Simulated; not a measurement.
Geometry relaxation of W13S25 (charge +1) (part 1 of 4)

W13S25 (defect cell, 38 atoms in the cell, total charge +1), computed with DFT PBE, scalar-relativistic, plane waves, PAW, spin-polarised.

The structure derives from a Materials Project entry. It belongs to a series of runs on one base structure; here: S vacancy (site a), charge +1, atoms relaxed at the host's cell. Figures and captions count atoms from 1; the log counts them from 0 in places.

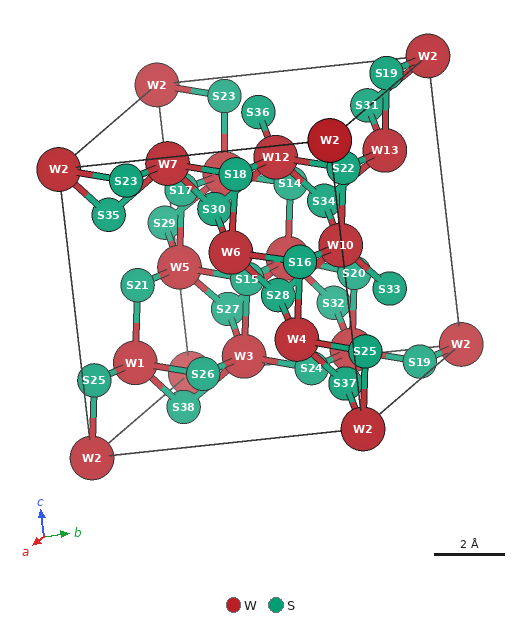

Figure 1. The starting structure (ball-and-stick view of the cell of the calculation, seen slightly off an axis; atoms are numbered from 1 in the order of the input). An atom can appear more than once, as a periodic image.

**Input file**
```yaml
crystal:
  lattice:
    - [-4.781620989, -4.601116942, 7.4744493696]
    - [6.375494652, -1.8404467768, 7.4744493696]
    - [-1.593873663, 6.4415637188, 7.4744493696]
  atoms:
    - { symbol: W, position: [0.6919769176, 0.0770462534, 0.2306399558] }
    - { symbol: W, position: [-0.0001239516, 0.000460484, -0.0014334063] }
    - { symbol: W, position: [0.4599058749, 0.3849468651, 0.1540554973] }
    - { symbol: W, position: [0.9246764917, 0.7675565957, 0.3102631308] }
    - { symbol: W, position: [0.3824916992, 0.1566750057, 0.4633450045] }
    - { symbol: W, position: [0.8552946582, 0.536339826, 0.6150450561], spin: 0.333 }
    - { symbol: W, position: [0.7716052616, 0.3097473309, 0.9211538907] }
    - { symbol: W, position: [0.2298345786, 0.690418559, 0.0773320308] }
    - { symbol: W, position: [0.1488314882, 0.4636278351, 0.3947061318], spin: 0.333 }
    - { symbol: W, position: [0.6153911305, 0.8449754848, 0.5385397422] }
    - { symbol: W, position: [0.0760085747, 0.2405606275, 0.6886736359], spin: 0.333 }
    - { symbol: W, position: [0.5386688496, 0.6149080398, 0.8440128467] }
    - { symbol: W, position: [0.305348426, 0.9237421428, 0.7684992051] }
    - { symbol: S, position: [0.1001871017, 0.485261524, 0.638852612] }
    - { symbol: S, position: [0.4027158187, 0.4064687239, 0.4037139931] }
    - { symbol: S, position: [0.8650518711, 0.787778713, 0.5600559623] }
    - { symbol: S, position: [0.3248823784, 0.173641123, 0.7139312854] }
    - { symbol: S, position: [0.7885695679, 0.5603352124, 0.8635432239] }
    - { symbol: S, position: [0.24874668, 0.9402270658, 0.018141497] }
    - { symbol: S, position: [0.1752599238, 0.7099564714, 0.327229514] }
    - { symbol: S, position: [0.6337059446, 0.0950611964, 0.4806234823] }
    - { symbol: S, position: [0.5551583665, 0.8645489387, 0.7874116866] }
    - { symbol: S, position: [0.0213979795, 0.250116997, 0.9413788759] }
    - { symbol: S, position: [0.4794734877, 0.6338212194, 0.0938223804] }
    - { symbol: S, position: [0.9419615869, 0.0187657941, 0.2486544719] }
    - { symbol: S, position: [0.7099941977, 0.3270301202, 0.1723647415] }
    - { symbol: S, position: [0.2564562846, 0.2665598393, 0.2704032735] }
    - { symbol: S, position: [0.7317308764, 0.6415246542, 0.4201546921] }
    - { symbol: S, position: [0.1806886887, 0.0422519811, 0.5698829472] }
    - { symbol: S, position: [0.6571710844, 0.4162897712, 0.7193593311] }
    - { symbol: S, position: [0.1075774216, 0.8010770401, 0.8788564629] }
    - { symbol: S, position: [0.0312212916, 0.5657549395, 0.195840505] }
    - { symbol: S, position: [0.4926512805, 0.9571582388, 0.3410454627] }
    - { symbol: S, position: [0.4160048727, 0.7252688739, 0.6462408077] }
    - { symbol: S, position: [0.8814917869, 0.1168077968, 0.7951148351] }
    - { symbol: S, position: [0.3401959558, 0.4926480195, 0.9546691784] }
    - { symbol: S, position: [0.8023780307, 0.8777238345, 0.1107454081] }
    - { symbol: S, position: [0.5720862877, 0.1874519189, 0.0313160363] }
  host:
    lattice:
      - [1.593873663, 0.9202233884, 7.4744493696]
      - [-1.593873663, 0.9202233884, 7.4744493696]
      - [0.0, -1.8404467768, 7.4744493696]
    atoms:
      - { symbol: W, position: [0.0006774491, 0.0006774491, 0.0006774491] }
      - { symbol: S, position: [0.4040742703, 0.4040742703, 0.4040742703] }
      - { symbol: S, position: [0.2639482806, 0.2639482806, 0.2639482806] }
total_charge: 1
basis:
  ecutwfc: 420
  xc_grid: 2
kpoints:
  mp_grid: { grid: [2, 2, 2], shift: [0.5, 0.5, 0.5] }
hamiltonian:
  xc: pbe
scf:
  occupations: { method: gaussian, width: 0.01 }
output:
  forces: true
  stress: false
  eigenvalues: true
  populations: true
  charged_corrections:
    defect_position: [0.95625597, 0.34087136, 0.49471751]
    epsilon: [[11.5894, 0.0, 0.0], [0.0, 11.5894, 0.0], [0.0, 0.0, 3.2073]]
  write_density: true
  write_potential: true
  elf: true
  volumetric_format: npy
magnetization:
  spin_polarized: true
relax:
  adjacent_minimum: "off"
  f_tol: 0.025
  max_steps: 45
```

Command:
```bash
dft run input.yaml --threads 4 --pin off --max-ram 10240MiB --backend cpu --events-out ev --progress --plain --runs-dir out
```

**Log**
```
Engine: dft, x86_64-unknown-linux-gnu
Pseudopotentials: kind: paw
Pseudopotential: W, paw, valence charge 14, recommended cutoff 420 eV (normal), W.paw
Pseudopotential: S, paw, valence charge 6, recommended cutoff 420 eV (normal), S.paw
Functional definition: PBE
  parameter kappa = 0.804
  parameter beta = 0.06672455060314922
  exchange = pbe_x(kappa = kappa, mu = beta*pi^2/3)
  correlation = pbe_c(beta = beta)
Crystal: 38 atoms, lattice volume = 855.108 Å³
Basis set: ecut = 420 eV, 16705 PW (Γ), exchange–correlation on 144×144×144 points (8 copies of the dense FFT grid, shifted against one another)
Bands: 204, of which v1, the nominal top of the filled ones, is band 166 counted from 1 (165 counted from 0)
Symmetry: 1 space group operations
Space group: P1 (ITA 1), of the structure as read, at distance tolerance 9.5e-5 Å
Magnetic group: BNS 1.1 (UNI 1), of the structure as read, at distance tolerance 9.5e-5 Å
k-points: 4 of 8 (time reversal used)
Non-local potential: W, projectors of the file, l = 0: 3, l = 1: 2, l = 2: 2, l = 3: 1
Non-local potential: S, projectors of the file, l = 0: 2, l = 1: 2, l = 2: 2
PAW form: soft (Blöchl's): semilocal exchange-correlation on the pseudo side does not see the compensation charge
PAW one-centre angular grid: W, 590 points (default); XC on 64 Gauss nodes
PAW one-centre angular grid: S, 110 points (default); XC on 64 Gauss nodes
Initial density: superposition of atomic densities (chi_scale 0.1, normalization cell)
Starting moments: Σ|m| = 0.999 μB on 3 of 38 sites
Initial wavefunctions: pseudopotential atomic-orbital guess
Functional: x = pbe(κ = 0.804, μ = 0.2195149727645171), c = pbe(β = 0.06672455060314922)
SCF iter   1: F=—  HF=-157596.929923 eV  |F-HF|=—  |Δ(HF+E_count)|=         —  Δρ=2.05e-2 (↑2.05e-2 ↓2.01e-2)  dr2=1.77e1  dr2_m=2.26e-2  M=0.500 μB ∫|m|=0.758 μB  β_m=0.30  ethr=3.10e-3  ⟨swp⟩=7.0  Hψ=6811  notcnv=0  defer=74
Mixer restart at iter 1: flushing history
preconditioner: auto → Resta (q_TF=auto, 2.329 Å⁻¹)  ε∞=6.2  [insulator: Δε(μ)=0.056 eV  Ē_g=8.395 eV  σ=0.010 eV  W_gap=0.54  n_scr=178 (ndim 8)  ℏωp=19.1 eV  f_vac=0.174  D(μ)=37.40/eV (n_scr^D=342)  ε∞_Penn≈6.2]
spin=Collinear: Resta preconditioning applied to the charge; magnetization (m = ρ↑ − ρ↓) channel mixes plain (no charge-response kernel on spin).
SCF iter   2: F=—  HF=-157593.839300 eV  |F-HF|=—  |Δ(HF+E_count)|=    3.09e0  Δρ=1.42e-2 (↑1.42e-2 ↓1.39e-2)  dr2=9.42e0  dr2_m=1.39e-2  M=0.500 μB ∫|m|=0.719 μB  β_m=0.61  ethr=3.10e-3  ⟨swp⟩=2.0  Hψ=1916  notcnv=0  defer=270
SCF iter   3: F=—  HF=-157591.355603 eV  |F-HF|=—  |Δ(HF+E_count)|=    2.48e0  Δρ=4.16e-3 (↑3.89e-3 ↓4.16e-3)  dr2=9.80e-1  dr2_m=1.99e-3  M=0.500 μB ∫|m|=0.622 μB  β_m=0.59  ethr=2.85e-3  ⟨swp⟩=2.2  Hψ=2406  notcnv=0  defer=270
SCF iter   4: F=—  HF=-157591.402224 eV  |F-HF|=—  |Δ(HF+E_count)|=   4.66e-2  Δρ=1.84e-3 (↑1.61e-3 ↓1.84e-3)  dr2=2.68e-1  dr2_m=6.80e-4  M=0.500 μB ∫|m|=0.598 μB  β_m=0.79  ethr=2.96e-4  ⟨swp⟩=4.1  Hψ=2693  notcnv=0  defer=248
SCF iter   5: F=—  HF=-157591.443940 eV  |F-HF|=—  |Δ(HF+E_count)|=         —  Δρ=8.25e-4 (↑8.10e-4 ↓8.25e-4)  dr2=6.31e-2  dr2_m=8.63e-5  M=0.500 μB ∫|m|=0.554 μB  β_m=0.79  ethr=8.10e-5  ⟨swp⟩=3.0  Hψ=2715  notcnv=0  defer=248
SCF iter   6: F=—  HF=-157591.450888 eV  |F-HF|=—  |Δ(HF+E_count)|=   6.95e-3  Δρ=8.63e-4 (↑8.48e-4 ↓8.63e-4)  dr2=7.87e-2  dr2_m=1.93e-5  M=0.500 μB ∫|m|=0.549 μB  β_m=0.63  ethr=1.91e-5  ⟨swp⟩=3.0  Hψ=2912  notcnv=0  defer=248
SCF iter   7: F=—  HF=-157591.450299 eV  |F-HF|=—  |Δ(HF+E_count)|=   5.89e-4  Δρ=2.77e-4 (↑2.77e-4 ↓2.65e-4)  dr2=8.28e-3  dr2_m=3.66e-6  M=0.500 μB ∫|m|=0.548 μB  β_m=0.82  ethr=1.91e-5  ⟨swp⟩=2.9  Hψ=2069  notcnv=0  defer=248
SCF iter   8: F=—  HF=-157591.459094 eV  |F-HF|=—  |Δ(HF+E_count)|=   8.79e-3  Δρ=1.59e-4 (↑1.59e-4 ↓1.59e-4)  dr2=3.16e-3  dr2_m=1.56e-6  M=0.500 μB ∫|m|=0.547 μB  β_m=0.91  ethr=2.50e-6  ⟨swp⟩=3.0  Hψ=2509  notcnv=0  defer=248
SCF iter   9: F=—  HF=-157591.460002 eV  |F-HF|=—  |Δ(HF+E_count)|=   9.09e-4  Δρ=2.28e-4 (↑2.10e-4 ↓2.28e-4)  dr2=5.42e-3  dr2_m=3.33e-6  M=0.500 μB ∫|m|=0.547 μB  β_m=0.66  ethr=9.56e-7  ⟨swp⟩=3.0  Hψ=3123  notcnv=0  defer=248
SCF iter  10: F=—  HF=-157591.459350 eV  |F-HF|=—  |Δ(HF+E_count)|=   6.52e-4  Δρ=4.34e-5 (↑4.34e-5 ↓4.29e-5)  dr2=1.62e-4  dr2_m=1.65e-7  M=0.500 μB ∫|m|=0.547 μB  β_m=0.83  ethr=9.56e-7  ⟨swp⟩=2.0  Hψ=2119  notcnv=0  defer=248
SCF iter  11: F=—  HF=-157591.459674 eV  |F-HF|=—  |Δ(HF+E_count)|=   3.24e-4  Δρ=2.27e-5 (↑2.27e-5 ↓2.14e-5)  dr2=5.09e-5  dr2_m=2.72e-8  M=0.500 μB ∫|m|=0.547 μB  β_m=0.86  ethr=4.90e-8  ⟨swp⟩=2.4  Hψ=2491  notcnv=0  defer=248
SCF iter  12: F=—  HF=-157591.459717 eV  |F-HF|=—  |Δ(HF+E_count)|=   4.26e-5  Δρ=1.92e-5 (↑1.88e-5 ↓1.92e-5)  dr2=3.94e-5  dr2_m=1.87e-8  M=0.500 μB ∫|m|=0.547 μB  β_m=0.70  ethr=1.54e-8  ⟨swp⟩=3.0  Hψ=2641  notcnv=0  defer=248
SCF iter  13: F=-157591.459705 eV  HF=-157591.459715 eV  |F-HF|=1.00e-5  |Δ(HF+E_count)|=   1.37e-6  Δρ=1.04e-5 (↑8.91e-6 ↓1.04e-5)  dr2=1.22e-5  dr2_m=8.86e-9  M=0.500 μB ∫|m|=0.547 μB  ethr=4.72e-9  ⟨swp⟩=19.0  Hψ=16021  notcnv=0
SCF 1 converged in 13 iterations: F = -157591.459705 eV  dr2 = 1.22e-5
  greatest PAW one-centre occupation: 1.000 electrons in one spin orbital (limit 2), on the W atom at site 8 (counted from 0), in its partial waves of l = 0
relax step   1: F+E_penalty+E_count = -157591.45970517 eV  Δ(F+E_penalty+E_count) = +0.000e0 eV  max|allowed force component| = 5.239e-1 eV/Å  Δτ_max = 0.0000 Å  (13 SCF iters, dr2 threshold 1.56e-5 eV, accepted)
Initial density: handed on by an earlier stage of this run
Starting moments: Σ|m| = 0.999 μB on 3 of 38 sites; this step starts from the density that it was given
Initial wavefunctions: those handed on with the density
iter 1 solved again at ethr=8.34e-6 eV; its pass at ethr=3.10e-3 eV (dr2=2.76e-2 eV) is discarded
SCF iter   1: F=—  HF=-157591.470043 eV  |F-HF|=—  |Δ(HF+E_count)|=         —  Δρ=9.45e-4 (↑8.91e-4 ↓9.45e-4)  dr2=2.64e-2  dr2_m=3.62e-4  M=0.500 μB ∫|m|=0.549 μB  β_m=0.65  ethr=8.34e-6  ⟨swp⟩=2.8  Hψ=4704  notcnv=0  defer=240
preconditioner: auto → Resta (q_TF=auto, 2.329 Å⁻¹)  ε∞=6.5  [insulator: Δε(μ)=0.037 eV  Ē_g=8.140 eV  σ=0.010 eV  W_gap=0.60  n_scr=178 (ndim 8)  ℏωp=19.1 eV  f_vac=0.201  D(μ)=37.74/eV (n_scr^D=342)  ε∞_Penn≈6.5]
spin=Collinear: Resta preconditioning applied to the charge; magnetization (m = ρ↑ − ρ↓) channel mixes plain (no charge-response kernel on spin).
SCF iter   2: F=—  HF=-157591.468052 eV  |F-HF|=—  |Δ(HF+E_count)|=   1.99e-3  Δρ=4.19e-4 (↑4.19e-4 ↓4.16e-4)  dr2=7.95e-3  dr2_m=5.41e-5  M=0.500 μB ∫|m|=0.549 μB  β_m=0.51  ethr=7.98e-6  ⟨swp⟩=2.0  Hψ=2299  notcnv=0  defer=240
SCF iter   3: F=—  HF=-157591.467738 eV  |F-HF|=—  |Δ(HF+E_count)|=   3.14e-4  Δρ=2.43e-4 (↑2.31e-4 ↓2.43e-4)  dr2=2.18e-3  dr2_m=2.38e-5  M=0.500 μB ∫|m|=0.550 μB  β_m=0.54  ethr=2.40e-6  ⟨swp⟩=2.0  Hψ=2196  notcnv=0  defer=240
SCF iter   4: F=—  HF=-157591.467857 eV  |F-HF|=—  |Δ(HF+E_count)|=   1.19e-4  Δρ=6.06e-5 (↑6.06e-5 ↓5.91e-5)  dr2=2.60e-4  dr2_m=6.56e-7  M=0.500 μB ∫|m|=0.550 μB  β_m=0.66  ethr=6.57e-7  ⟨swp⟩=2.0  Hψ=2041  notcnv=0  defer=240
SCF iter   5: F=—  HF=-157591.467925 eV  |F-HF|=—  |Δ(HF+E_count)|=   6.81e-5  Δρ=3.38e-5 (↑3.29e-5 ↓3.38e-5)  dr2=1.06e-4  dr2_m=1.70e-7  M=0.500 μB ∫|m|=0.550 μB  β_m=0.67  ethr=7.86e-8  ⟨swp⟩=2.0  Hψ=2393  notcnv=0  defer=240
SCF iter   6: F=—  HF=-157591.467907 eV  |F-HF|=—  |Δ(HF+E_count)|=   1.83e-5  Δρ=1.36e-5 (↑1.31e-5 ↓1.36e-5)  dr2=1.34e-5  dr2_m=2.47e-8  M=0.500 μB ∫|m|=0.550 μB  β_m=0.68  ethr=3.21e-8  ⟨swp⟩=2.0  Hψ=2326  notcnv=0  defer=240
SCF iter   7: F=—  HF=-157591.467915 eV  |F-HF|=—  |Δ(HF+E_count)|=   7.83e-6  Δρ=8.82e-6 (↑8.10e-6 ↓8.82e-6)  dr2=7.28e-6  dr2_m=1.21e-8  M=0.500 μB ∫|m|=0.550 μB  β_m=0.70  ethr=4.04e-9  ⟨swp⟩=2.0  Hψ=2310  notcnv=0  defer=240
SCF iter   8: F=—  HF=-157591.467922 eV  |F-HF|=—  |Δ(HF+E_count)|=   7.05e-6  Δρ=1.13e-5 (↑1.10e-5 ↓1.13e-5)  dr2=1.81e-5  dr2_m=5.99e-9  M=0.500 μB ∫|m|=0.550 μB  β_m=0.85  ethr=2.20e-9  ⟨swp⟩=2.0  Hψ=2213  notcnv=0  defer=240
SCF iter   9: F=-157591.467920 eV  HF=-157591.467920 eV  |F-HF|=4.44e-7  |Δ(HF+E_count)|=   1.57e-6  Δρ=2.47e-6 (↑2.39e-6 ↓2.47e-6)  dr2=6.88e-7  dr2_m=9.26e-10  M=0.500 μB ∫|m|=0.550 μB  ethr=2.20e-9  ⟨swp⟩=16.8  Hψ=15417  notcnv=0
SCF 2 converged in 9 iterations: F = -157591.467920 eV  dr2 = 6.88e-7
  greatest PAW one-centre occupation: 1.000 electrons in one spin orbital (limit 2), on the W atom at site 10 (counted from 0), in its partial waves of l = 0
relax step   2: F+E_penalty+E_count = -157591.46791963 eV  Δ(F+E_penalty+E_count) = -8.214e-3 eV  max|allowed force component| = 2.672e-1 eV/Å  Δτ_max = 0.0437 Å  (9 SCF iters, dr2 threshold 1.72e-5 eV, accepted)
```

Time and hardware: the PBE relaxation behind this (38 atoms in its input) took 5.6 min of wall time on 4 threads of Intel Xeon Platinum 8488C (Sapphire Rapids), with a peak memory of 3.7 GiB. The machine was shared with other jobs. The program was a development build.
